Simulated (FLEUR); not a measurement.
## A series of single points on LaP

System: LaP (Fm-3m, 2 atoms in the cell).
Method: Kohn-Sham DFT of a periodic cell, PBEsol, all-electron, no spin polarisation (FLEUR MaX-R8.1 (later development tree)).

The 7 runs differ only in the geometry, by an even scaling of the cell at fixed fractional positions. The structure derives from an entry of the Crystallography Open Database.

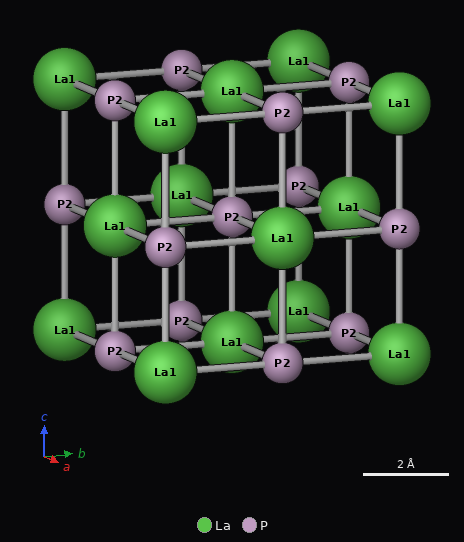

Figure 1. The structure of run 4 (ball-and-stick view of the cell 4 times as large as that of the calculation, set on its symmetry axes, seen slightly off an axis; atoms are numbered from 1 in the order of the input). An atom can appear more than once, as a periodic image.

### Input of run 4
```
<?xml version="1.0" encoding="UTF-8" standalone="no"?>
<fleurInput fleurInputVersion="0.39">
   <comment>
      LaP                                                                                                 
   </comment>
   <calculationSetup>
      <cutoffs Kmax="4.47" Gmax="13.9" GmaxXC="13.9" numbands="0"/>
      <scfLoop itmax="60" minDistance="0.00001" maxIterBroyd="15" imix="Anderson" alpha="0.05" precondParam="0.0" spinf="2.0" sdNocoIR="T"/>
      <coreElectrons ctail="T" frcor="F" kcrel="0" coretail_lmax="0"/>
      <xcFunctional name="PBEs" relativisticCorrections="F"/>
      <magnetism jspins="1"/>
      <soc l_soc="F" theta="0.0" phi="0.0" spav="F"/>
      <expertModes spex="0" secvar="F"/>
      <geometryOptimization l_f="T" forcealpha="1.0" forcemix="BFGS" epsdisp="0.0005" epsforce="0.0002"/>
      <ldaU l_linMix="F" mixParam="0.05" spinf="1.0"/>
   </calculationSetup>
   <cell>
      <bzIntegration valenceElectrons="22.0" mode="hist" fermiSmearingEnergy="0.00183747">
         <kPointListSelection listName="default-1"/>
         <!-- k-points included here -->
         <xi:include xmlns:xi="http://www.w3.org/2001/XInclude" href="kpts.xml"> </xi:include>
      </bzIntegration>
      <!-- symmetry operations included here -->
      <xi:include xmlns:xi="http://www.w3.org/2001/XInclude" href="sym.xml"> </xi:include>
      <bulkLattice scale="1.0">
         <bravaisMatrix>
            <row-1>    0.0000000000000000     5.6927999503575002     5.6927999503575002</row-1>
            <row-2>    5.6927999503575002     0.0000000000000000     5.6927999503575002</row-2>
            <row-3>    5.6927999503575002     5.6927999503575002     0.0000000000000000</row-3>
         </bravaisMatrix>
      </bulkLattice>
   </cell>
   <atomSpecies>
      <species name="Lanthanum (La)" element="La" atomicNumber="57">
         <mtSphere radius="2.66" gridPoints="879" logIncrement="0.015"/>
         <atomicCutoffs lmax="10" lnonsphr="10"/>
         <electronConfig flipSpins="F">
            <coreConfig>(1s1/2) (2s1/2) (2p1/2) (2p3/2) (3s1/2) (3p1/2) (3p3/2) (4s1/2) (3d3/2) (3d5/2) (4p1/2) (4p3/2) (4d3/2) (4d5/2)</coreConfig>
            <valenceConfig>(5s1/2) (5p1/2) (5p3/2) (6s1/2) (5d3/2) (5d5/2)</valenceConfig>
            <stateOccupation state="(5d3/2)" spinUp="0.200000" spinDown="0.200000"/>
            <stateOccupation state="(5d5/2)" spinUp="0.300000" spinDown="0.300000"/>
         </electronConfig>
         <energyParameters s="6" p="5" d="5" f="4"/>
         <lo type="SCLO" l="0" n="5" eDeriv="0"/>
         <lo type="HELO" l="1" n="6" eDeriv="0"/>
         <lo type="HELO" l="1" n="6" eDeriv="1"/>
         <lo type="SCLO" l="2" n="5" eDeriv="2"/>
         <lo type="SCLO" l="3" n="4" eDeriv="2"/>
      </species>
      <species name="Phosphorous (P)" element="P" atomicNumber="15">
         <mtSphere radius="2.19" gridPoints="747" logIncrement="0.016"/>
         <atomicCutoffs lmax="9" lnonsphr="9"/>
         <electronConfig flipSpins="F">
            <coreConfig>(1s1/2) (2s1/2)</coreConfig>
            <valenceConfig>(2p1/2) (2p3/2) (3s1/2) (3p1/2) (3p3/2)</valenceConfig>
            <stateOccupation state="(3p1/2)" spinUp="0.500000" spinDown="0.500000"/>
            <stateOccupation state="(3p3/2)" spinUp="1.000000" spinDown="1.000000"/>
         </electronConfig>
         <energyParameters s="3" p="3" d="3" f="4"/>
         <lo type="SCLO" l="1" n="2" eDeriv="0"/>
         <lo type="SCLO" l="0" n="3" eDeriv="2"/>
         <lo type="SCLO" l="2" n="3" eDeriv="2"/>
         <lo type="SCLO" l="3" n="4" eDeriv="2"/>
      </species>
   </atomSpecies>
   <atomGroups>
      <atomGroup species="Lanthanum (La)">
         <relPos label="                   1">.0000000000 .0000000000 .0000000000</relPos>
         <force calculate="T" relaxXYZ="TTT"/>
      </atomGroup>
      <atomGroup species="Phosphorous (P)">
         <relPos label="                   2">1.000/2.000 1.000/2.000 1.000/2.000</relPos>
         <force calculate="T" relaxXYZ="TTT"/>
      </atomGroup>
   </atomGroups>
   <output dos="F" band="F" slice="F">
      <checks vchk="F" cdinf="F"/>
      <bandDOS minEnergy="-.5*Htr" maxEnergy="0.5*Htr" sigma="0.015" storeEVData="T"/>
      <vacuumDOS vacdos="F" integ="F" star="F" nstars="0" locx1="0.0" locy1="0.0" locx2="0.0" locy2="0.0" nstm="0" tworkf="0.0"/>
      <unfoldingBand unfoldBand="F" supercellX="1" supercellY="1" supercellZ="1"/>
      <plotting iplot="0" polar="F">
         <plot TwoD="T" vec1="  1.0  0.0  0.0" vec2="  0.0  1.0  0.0" vec3="  0.0  0.0  1.0" zero="  0.0  0.0  0.0" file="plot"/>
      </plotting>
      <chargeDensitySlicing numkpt="0" minEigenval="0.0" maxEigenval="0.0" nnne="0" pallst="F"/>
      <specialOutput eonly="F"/>
      <moessbauerParams electricFieldGradient="T" isomerShift="T" coreHyperfine="T" valenceHyperfine="T"/>
      <magneticCircularDichroism mcd="F" energyLo="-10.0" energyUp="0.0"/>
   </output>
  <!-- We include the file relax.xml here to enable relaxations (see documentation) -->
  <xi:include xmlns:xi="http://www.w3.org/2001/XInclude" href="relax.xml"> <xi:fallback/> </xi:include>
</fleurInput>
```

Command:
```bash
inpgen -f crystal.txt -profile fastHighL; fleur_MPI
```

Lattice vectors (Å) and fractional positions of run 4:
```
   0.000000    3.012500    3.012500
   3.012500    0.000000    3.012500
   3.012500    3.012500    0.000000
La  0.000000  0.000000  0.000000
P   0.500000  0.500000  0.500000
```

Run 3 has the same physical settings and fractional positions; its lattice vectors (Å) are:
```
   0.000000    2.992281    2.992281
   2.992281    0.000000    2.992281
   2.992281    2.992281    0.000000
```

### Results, with one run withheld

| run | volume per atom (Å³) | free energy per atom, from the lowest run given (meV) |
| --- | --- | --- |
| 1 | 25.699 | 7.96 |
| 2 | 26.245 | 0.00 |
| 3 | 26.792 | ? |
| 4 | 27.339 | 1.11 |
| 5 | 27.886 | 9.13 |
| 6 | 28.432 | 21.51 |
| 7 | 28.979 | 37.85 |

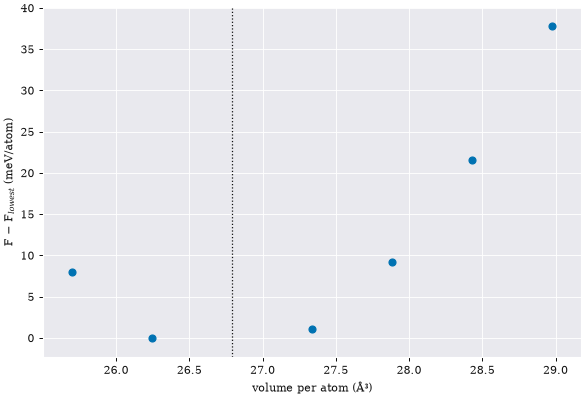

Figure 2. Free energy per atom of the runs given; the dotted line marks run 3.

Estimate the energy of run 3 from the others.

A cubic polynomial in V^(−2/3) (the Birch–Murnaghan form), fitted to the 6 runs given, misses them by at most 0.01 meV per atom. With x = V^(−2/3) − 0.11006 Å⁻², it reads F = 1.6332 − 4180.9 x + 1.1584e+06 x² − 8.1911e+05 x³ (meV per atom). At run 3 it gives −2.11 meV per atom, and the run itself gives −2.10. The fit has its minimum at 26.726 Å³ per atom, where V d²F/dV² gives 77 GPa: the bulk modulus at this level, since symmetry fixes the shape and the positions.

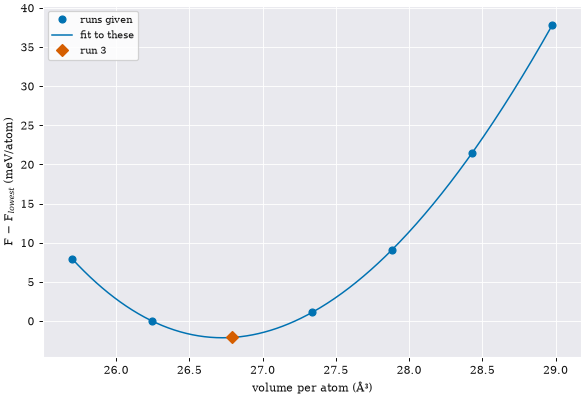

Figure 3. The fit and the withheld run.

### Output (run 3)
```
Welcome to FLEUR        (www.flapw.de)
      MaX-Release 8.1          (www.max-centre.eu)

 ========== k-point set info ==========
 Selected k-point list: default-1
 k-point list type: mesh
 8 x 8 x 8
 Number of k points: 29

 ------------Calculation Setup---------------------------
 Number of MPI-tasks      :            1
 Number of PE/node        :            1
 Number of OMP-threads    :            1
 Most efficient MPI parallelization for:
           1          29
 Additional eigenvalue parallelization possible
 Number of basis functions:          630
 Approximate size of matrices (H+S) per k-point:         0.006 GB
 --------------------------------------------------------

 Iteration:     1   Distance:       6.06997227 me/bohr^3

 Iteration:     2   Distance:       5.46279687 me/bohr^3

 Iteration:     3   Distance:       2.71320084 me/bohr^3

 Iteration:     4   Distance:       1.77670003 me/bohr^3

 Iteration:     5   Distance:       0.78679619 me/bohr^3

 Iteration:     6   Distance:       0.25300853 me/bohr^3

 Iteration:     7   Distance:       0.21095872 me/bohr^3

 Iteration:     8   Distance:       0.01980399 me/bohr^3

 Iteration:     9   Distance:       0.01775673 me/bohr^3

 Iteration:    10   Distance:       0.00121925 me/bohr^3

 Iteration:    11   Distance:       0.00094170 me/bohr^3

 Iteration:    12   Distance:       0.00019643 me/bohr^3

 Iteration:    13   Distance:       0.00001596 me/bohr^3

 Iteration:    14   Distance:       0.00001573 me/bohr^3

 Iteration:    15   Distance:       0.00000168 me/bohr^3

 ********************************************************************
 Run finished successfully
 Stop message:
   all done
 ********************************************************************
```

Wall times with 2 atoms in the input: PBEsol equation of state (6 runs), 52 to 68 s each; PBEsol single point, 77 s. They ran on one thread of Arm Neoverse V2. This isn't a like-for-like benchmark. The hosts were shared, so the times are rough.
